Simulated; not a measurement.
**Pt₃Te₄: single-point calculation**

System: Pt₃Te₄ (R-3m, 7 atoms in the cell).
Method: DFT PBEsol, scalar-relativistic, plane waves, PAW, PAW set soft_1, no spin polarisation.

The structure derives from an entry of the Crystallography Open Database. Figures and captions count atoms from 1; the log counts them from 0 in places.

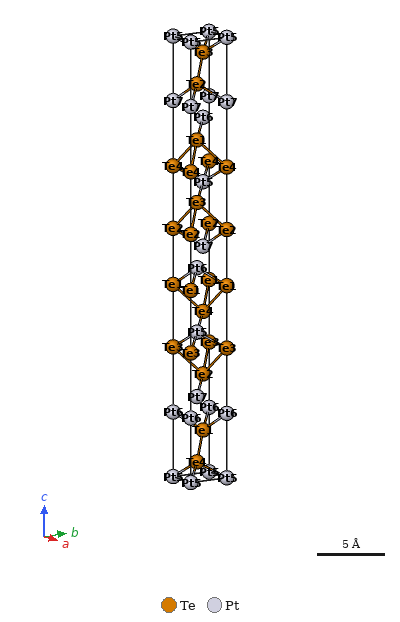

*The structure (ball-and-stick view of the cell 3 times as large as that of the calculation, set on its symmetry axes, seen slightly off an axis; atoms are numbered from 1 in the order of the input).*

### Input
```yaml
crystal:
  lattice:
    - [2.0539733401, 1.1858620608, 11.0947423936]
    - [-2.0539733401, 1.1858620608, 11.0947423936]
    - [0.0, -2.3717241216, 11.0947423936]
  atoms:
    - { symbol: Te, position: [0.4363140327, 0.4363140327, 0.4363140327] }
    - { symbol: Te, position: [0.5636859673, 0.5636859673, 0.5636859673] }
    - { symbol: Te, position: [0.2944770696, 0.2944770696, 0.2944770696] }
    - { symbol: Te, position: [0.7055229304, 0.7055229304, 0.7055229304] }
    - { symbol: Pt, position: [0.0, 0.0, 0.0] }
    - { symbol: Pt, position: [0.1463095062, 0.1463095062, 0.1463095062] }
    - { symbol: Pt, position: [0.8536904938, 0.8536904938, 0.8536904938] }
basis:
  ecutwfc: 420
kpoints:
  mp_grid: { grid: [12, 12, 12] }
hamiltonian:
  xc: pbesol
  pseudopotentials: { kind: paw, paw: { folder: soft_1 } }
scf:
  occupations: { method: gaussian, width: 0.15 }
output:
  forces: true
  stress: true
  eigenvalues: true
  write_density: true
  write_potential: true
  elf: true
  volumetric_format: npy
```

Machine: 4 threads of Arm Neoverse N1, 98 GiB of memory available, shared host.

Run as:
```bash
dft run input.yaml --threads 4 --pin off --max-ram 8192MiB --backend cpu --events-out ev --progress --plain --runs-dir out
```

### Output
```
Warning: [file] the record states the generating functional pbe (its physics header spells it `PBE`), which answers neither for hamiltonian.xc's functional nor for the pbesol family's — results may be inconsistent (PPs are generated against a specific XC)
Warning: [file] the record states the generating functional pbe (its physics header spells it `PBE`), which answers neither for hamiltonian.xc's functional nor for the pbesol family's — results may be inconsistent (PPs are generated against a specific XC)
basis.fft_grid_basis auto: the FFT boxes are laid along the combinations [[1, -1, 0], [0, 1, 0], [0, -1, 1]] of the cell's own vectors, 4.108, 11.345 and 4.108 Å long. The dense box has 30×80×30 points. Along the cell's own vectors, as sized, it would have 80×80×80, 7.11 times as many. Of the 12 symmetry operations that the crystal satisfies within crystal.symmetry.tolerance (time reversal apart; of a slab, those that keep its plane) the dense box along the cell's own vectors carries 12, and the one as laid loses 8 of those. basis.fft_grid_basis: typed keeps the cell's own vectors: state it where this run's energies or levels are differenced outside the engine with another run's, or held beside a run that keeps those vectors. Those combinations have planes normal to reciprocal vector 3, as the cell's own vectors have. Each planar average written beside output.write_density, output.write_potential has a row for each plane of the box: 30. The volumetric files lie along those combinations, not along the cell's own vectors: a cube or XSF file states them, and fields.json those of NumPy files.
Engine: dft, aarch64-unknown-linux-gnu
Pseudopotentials: kind: paw
Pseudopotential: Te, paw, valence charge 16, recommended cutoff 420 eV (normal), [file]
Pseudopotential: Pt, paw, valence charge 18, recommended cutoff 420 eV (normal), [file]
Functional definition: PBEsol
  exchange = pbesol_x
  correlation = pbesol_c
Crystal: 7 atoms, lattice volume = 162.143 Å³
Basis set: ecut = 420 eV, 3151 PW (Γ), FFT grids on a1−a2, a2, −a2+a3, exchange–correlation on 60×160×60 points (8 copies of the dense FFT grid, shifted against one another)
Bands: 71, of which v1, the nominal top of the filled ones, is band 59 counted from 1 (58 counted from 0)
Symmetry: 12 space group operations
Space group: R-3m (ITA 166), of the structure as read, at distance tolerance 5.5e-5 Å
k-points: 189 of 1728
Non-local potential: Te, projectors of the file, l = 0: 2, l = 1: 2, l = 2: 2, l = 3: 1
Non-local potential: Pt, projectors of the file, l = 0: 3, l = 1: 2, l = 2: 2, l = 3: 1
PAW form: soft (Blöchl's): semilocal exchange-correlation on the pseudo side does not see the compensation charge
PAW frozen core: Te, regenerated for the run's functional, and the local potential with it (the file was generated under x = pbe(κ = 0.804, μ = 0.2195149727645171), c = pbe(β = 0.06672455060314922))
PAW frozen core: Pt, regenerated for the run's functional, and the local potential with it (the file was generated under x = pbe(κ = 0.804, μ = 0.2195149727645171), c = pbe(β = 0.06672455060314922))
PAW one-centre angular grid: Te, 590 points (default); XC on 64 Gauss nodes
PAW one-centre angular grid: Pt, 590 points (default); XC on 64 Gauss nodes
Initial density: superposition of atomic densities (chi_scale 0.1, normalization cell, long waves kept (reshape's long-wave potential 0.37 eV rms))
Initial wavefunctions: pseudopotential atomic-orbital guess
Functional: x = pbesol(κ = 0.804, μ = 0.12345679012345678), c = pbesol(β = 0.046)
SCF iter   1: F=—  HF=-64767.117477 eV  |F-HF|=—  |Δ(HF+E_count)|=         —  Δρ=8.21e-2  dr2=2.17e1  ethr=3.10e-3  ⟨swp⟩=8.4  Hψ=56041  notcnv=0  defer=66
preconditioner: auto → Kerker (q_TF=auto, 2.588 Å⁻¹)  [metal: Δε(μ)=0.005 eV  Ē_g=8.224 eV  σ=0.150 eV  W_gap=0.02  n_scr=50 (ndim 8)  ℏωp=21.4 eV  f_vac=0.001  D(μ)=4.84/eV (n_scr^D=44)]
SCF iter   2: F=—  HF=-64765.060022 eV  |F-HF|=—  |Δ(HF+E_count)|=    2.06e0  Δρ=4.04e-2  dr2=6.54e0  ethr=3.10e-3  ⟨swp⟩=2.1  Hψ=19745  notcnv=0  defer=906
SCF iter   3: F=—  HF=-64764.395085 eV  |F-HF|=—  |Δ(HF+E_count)|=   6.65e-1  Δρ=6.12e-3  dr2=4.91e-1  ethr=3.10e-3  ⟨swp⟩=2.0  Hψ=17214  notcnv=0  defer=906
SCF iter   4: F=—  HF=-64764.367648 eV  |F-HF|=—  |Δ(HF+E_count)|=   2.74e-2  Δρ=1.49e-3  dr2=4.22e-2  ethr=4.16e-4  ⟨swp⟩=1.0  Hψ=15499  notcnv=0  defer=905
SCF iter   5: F=—  HF=-64764.364860 eV  |F-HF|=—  |Δ(HF+E_count)|=   2.79e-3  Δρ=6.32e-4  dr2=9.49e-3  ethr=3.58e-5  ⟨swp⟩=1.1  Hψ=12429  notcnv=0  defer=905
SCF iter   6: F=—  HF=-64764.364077 eV  |F-HF|=—  |Δ(HF+E_count)|=   7.83e-4  Δρ=2.57e-4  dr2=4.79e-4  ethr=8.04e-6  ⟨swp⟩=1.5  Hψ=12578  notcnv=0  defer=905
SCF iter   7: F=—  HF=-64764.364029 eV  |F-HF|=—  |Δ(HF+E_count)|=   4.75e-5  Δρ=9.90e-5  dr2=2.35e-5  ethr=4.06e-7  ⟨swp⟩=2.0  Hψ=21262  notcnv=0  defer=905
SCF iter   8: F=—  HF=-64764.364033 eV  |F-HF|=—  |Δ(HF+E_count)|=   4.27e-6  Δρ=2.88e-5  dr2=2.45e-6  ethr=1.99e-8  ⟨swp⟩=2.2  Hψ=21280  notcnv=0  defer=905
SCF iter   9: F=—  HF=-64764.364034 eV  |F-HF|=—  |Δ(HF+E_count)|=   1.36e-7  Δρ=9.48e-6  dr2=2.61e-7  ethr=2.08e-9  ⟨swp⟩=2.0  Hψ=17605  notcnv=0  defer=905
SCF iter  10: F=-64764.364034 eV  HF=-64764.364034 eV  |F-HF|=5.51e-9  |Δ(HF+E_count)|=   1.05e-8  Δρ=2.77e-6  dr2=2.21e-8  ethr=8.47e-11  ⟨swp⟩=16.8  Hψ=101821  notcnv=0
SCF 1 converged in 10 iterations: F = -64764.364034 eV  dr2 = 2.21e-8
  greatest PAW one-centre occupation: 1.000 electrons in one spin orbital (limit 2), on the Pt atom at site 4 (counted from 0), in its partial waves of l = 0
```

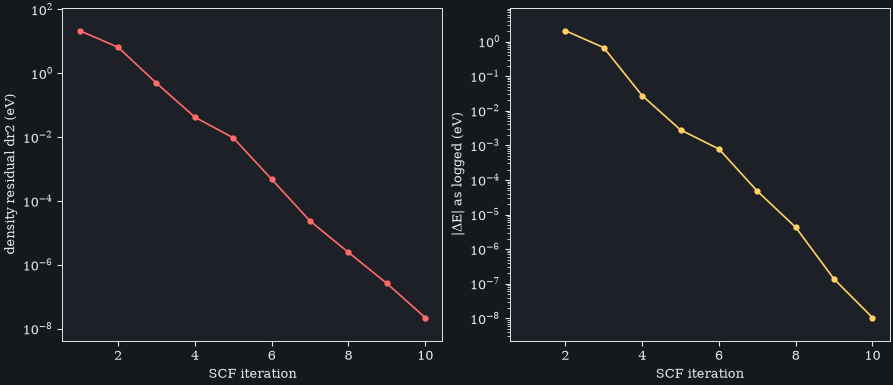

*Convergence of the self-consistent field: density residual dr2 and size of the energy change against the SCF iteration.*

The residual falls at every step.

```
SCF converged after 10 iterations
Free energy (F): -64764.364034 eV
Harris-Foulkes:  -64764.364034 eV  (|F-HF|=5.51e-9)
Internal energy: -64764.329388 eV  (E = F + TS)
E sigma→0 (E₀):  -64764.346711 eV
Entropy (-TS):   -0.034646 eV (-4.949 meV/atom)
Fermi energy:    14.040325 eV
--- Per-component energies (eV) ---
  E_band       = -1607.192533
  E_kinetic    = 2480.585833
  E_local      = -11861.099043  (includes V_loc(G=0)·N_el)
  E_nonlocal   = 890.014528
  E_hartree    = 5321.247708
  E_xc         = -1180.436874
  E_vxc        = -1221.946028  (∫ρ·V_xc dr)
  E_paw        = -46407.481686  (= ΣΔE_a)
  E_vpaw       = -2537.241023  (= ΣTr[D̂ρ^β])
  E_aug_tail   = 0.003631  (compensation charges beyond the density's cutoff)
  E_ewald      = -14009.523825
  E_core_change = 2.360339  (= ΣΔE_core)
  E_smearing   = -0.034646  (= −TS)
  E_closure    = -0.000000  (closes the sum)
  Σ components = -64764.364034   (vs F -64764.364034, Δ=0.00e0)
--- Forces (eV/Å), atoms counted from 1 ---
  atom   1  Te     0.00000000    -0.00000000     2.23920404
  atom   2  Te     0.00000000     0.00000000    -2.23920404
  atom   3  Te     0.00000000    -0.00000000     0.18824614
  atom   4  Te     0.00000000     0.00000000    -0.18824614
  atom   5  Pt     0.00000000    -0.00000000    -0.00000000
  atom   6  Pt     0.00000000    -0.00000000    -0.55636086
  atom   7  Pt     0.00000000     0.00000000     0.55636086
  max |Σ_I F_I| component: 1.11e-16 eV/Å
--- Stress (GPa, compression-positive) ---
       -6.882615      -0.000000       0.000000
       -0.000000      -6.882615       0.000000
        0.000000       0.000000      -1.959904
  P = ⅓ Tr σ = -5.2417 GPa (-52.417 kbar)
--- Band table (eV; the first three rows and the last of 189) ---
  k-point 0: bands = ["-84.8072", "-83.9827", "-83.9623", "-38.9932", "-38.9932", "-38.8140", "-38.1812", "-38.1812", "-38.0435", "-38.0435", "-38.0388", "-37.9625", "-23.3206", "-23.3206", "-23.3153", "-23.3132", "-23.3117", "-23.3117", "-23.3023", "-23.3023", "-23.2961", "-23.2961", "-23.1009", "-23.1009", "-23.1008", "-23.1008", "-23.0944", "-23.0944", "-23.0942", "-23.0942", "-23.0931", "-23.0923", "0.1079", "1.1937", "2.1626", "3.7815", "7.5764", "8.5018", "8.5018", "9.4717", "9.4717", "9.9854", "10.0513", "10.1329", "10.1329", "10.5897", "10.5897", "11.5352", "11.5352", "12.2560", "12.3294", "12.6754", "12.8249", "12.8249", "12.9663", "12.9663", "13.9483", "13.9483", "15.0366", "15.5665", "15.5665", "15.7718", "15.9810", "15.9810", "17.2919", "18.8744", "18.9329", "19.6796", "19.6970", "19.6970", "20.4515"]
  k-point 1: bands = ["-84.8072", "-83.9824", "-83.9626", "-38.9934", "-38.9932", "-38.8140", "-38.1822", "-38.1811", "-38.0594", "-38.0425", "-38.0235", "-37.9623", "-23.3206", "-23.3202", "-23.3152", "-23.3134", "-23.3118", "-23.3117", "-23.3020", "-23.3020", "-23.2962", "-23.2959", "-23.1010", "-23.1009", "-23.1007", "-23.1007", "-23.0945", "-23.0943", "-23.0943", "-23.0942", "-23.0930", "-23.0922", "0.1804", "1.2399", "2.2192", "3.7432", "7.6620", "8.4489", "8.5394", "9.4421", "9.4695", "9.7820", "10.0832", "10.2171", "10.2489", "10.5059", "10.5365", "11.4205", "11.4528", "11.8467", "12.3678", "12.6564", "12.7856", "12.8086", "12.8469", "13.1492", "13.6096", "14.1411", "14.6349", "15.0796", "15.5511", "15.9815", "16.1806", "16.3578", "17.6725", "18.4653", "19.1057", "19.5179", "19.5252", "20.1737", "20.6283"]
  k-point 2: bands = ["-84.8072", "-83.9815", "-83.9635", "-38.9938", "-38.9934", "-38.8140", "-38.1849", "-38.1806", "-38.0772", "-38.0401", "-38.0076", "-37.9616", "-23.3204", "-23.3194", "-23.3150", "-23.3141", "-23.3120", "-23.3118", "-23.3013", "-23.3013", "-23.2965", "-23.2956", "-23.1012", "-23.1012", "-23.1004", "-23.1003", "-23.0948", "-23.0946", "-23.0943", "-23.0941", "-23.0927", "-23.0919", "0.3929", "1.3754", "2.3728", "3.6348", "7.8771", "8.3421", "8.6439", "9.1323", "9.4775", "9.6856", "10.0391", "10.1504", "10.3647", "10.4825", "10.5048", "11.1714", "11.2382", "11.3170", "12.2964", "12.5101", "12.5888", "12.7075", "12.7681", "13.0870", "13.2569", "14.0912", "14.4591", "14.5263", "15.4800", "15.6637", "16.5619", "16.9035", "17.8173", "18.4255", "19.4911", "19.5820", "19.7368", "19.8432", "20.5350"]
  k-point 188: bands = ["-84.8072", "-83.9827", "-83.9623", "-38.9932", "-38.9932", "-38.8140", "-38.1812", "-38.1812", "-38.0435", "-38.0435", "-38.0388", "-37.9625", "-23.3206", "-23.3206", "-23.3153", "-23.3132", "-23.3117", "-23.3117", "-23.3023", "-23.3023", "-23.2961", "-23.2961", "-23.1009", "-23.1009", "-23.1008", "-23.1008", "-23.0944", "-23.0944", "-23.0942", "-23.0942", "-23.0931", "-23.0923", "0.1418", "1.0251", "2.5449", "3.4262", "8.4394", "8.5023", "8.5023", "8.6179", "9.4651", "9.4651", "10.1461", "10.1461", "10.5226", "10.5841", "10.5841", "11.5629", "11.5629", "11.9844", "12.6479", "12.6479", "12.6614", "13.0128", "13.0128", "13.5232", "13.7579", "14.5001", "14.5001", "14.7010", "14.7010", "16.2596", "16.5052", "16.5052", "17.6013", "18.0308", "19.4186", "19.4186", "19.9020", "19.9149", "20.5899"]
```

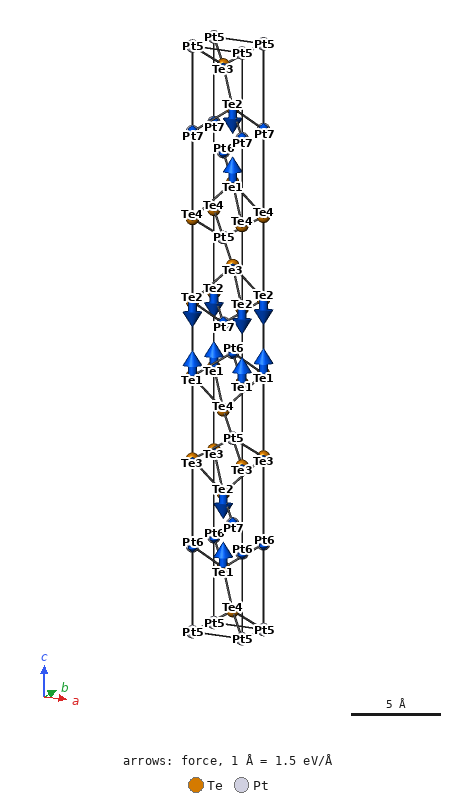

*Forces on the atoms as blue arrows (ball-and-stick view of the cell 3 times as large as that of the calculation, set on its symmetry axes, seen slightly off an axis; atoms are numbered from 1 in the order of the input).*

The largest act on Te1, Te2 (2.24 eV/Å). The geometry is not a stationary point of this energy.

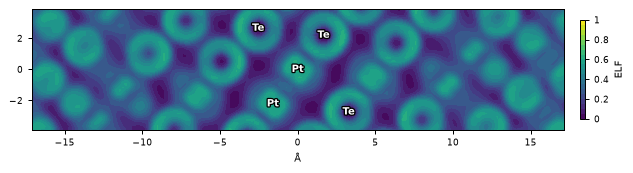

*Electron localisation function on the (111) plane of the conventional cell.*

Atoms in the plane: Te and Pt. Te–Pt (2.78 Å): the ELF peaks at about 0.55 in the valence shell of Te, 1.2 Å from its nucleus, and drops to about 0.25 between the two atoms. The strong features right at Pt lie inside the PAW spheres (semicore, d or f shells) and say nothing about bonding. The fields are those of the smooth PAW valence density.

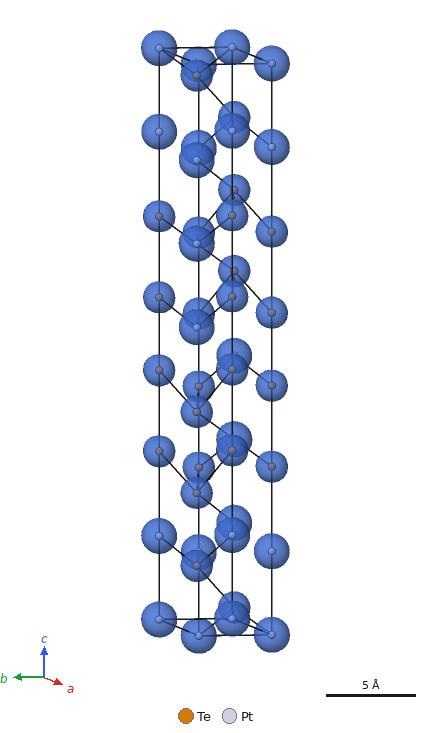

*Isosurface of the valence electron density at 0.8 e/Å³ (blue), seen at an oblique angle. Sticks mark near contacts. The outline is the cell set on symmetry axes.*

At this value the density breaks into separate islands; it holds about 70 % of the electrons treated as valence (semicore included). It is pinched off along the Te–Pt (2.70 Å), Te–Te (3.19 Å) and Te–Pt (2.78 Å) contacts. On the grid the lowest density along these lines, outside the cores, is 0.48 e/Å³ (Te–Pt, 2.70 Å), 0.22 e/Å³ (Te–Te, 3.19 Å) and 0.41 e/Å³ (Te–Pt, 2.78 Å).

### Results in brief

```tsv
quantity	value
outcome	converged
space group (tolerance 0.01 Å)	R-3m (166)
electrons treated	118
free energy	−64764.3640 eV
Fermi energy	14.040 eV
gap on the k-point mesh	none (metallic)
pressure	−5.24 GPa
largest force (length of the vector)	2.239 eV/Å
wall time	85 s (CPU time 5.6 min)
peak memory	1.5 GiB
```

### Notes

Warnings of the run: the PAW datasets were made with another functional. Spin–orbit coupling is left out, which matters for Pt.
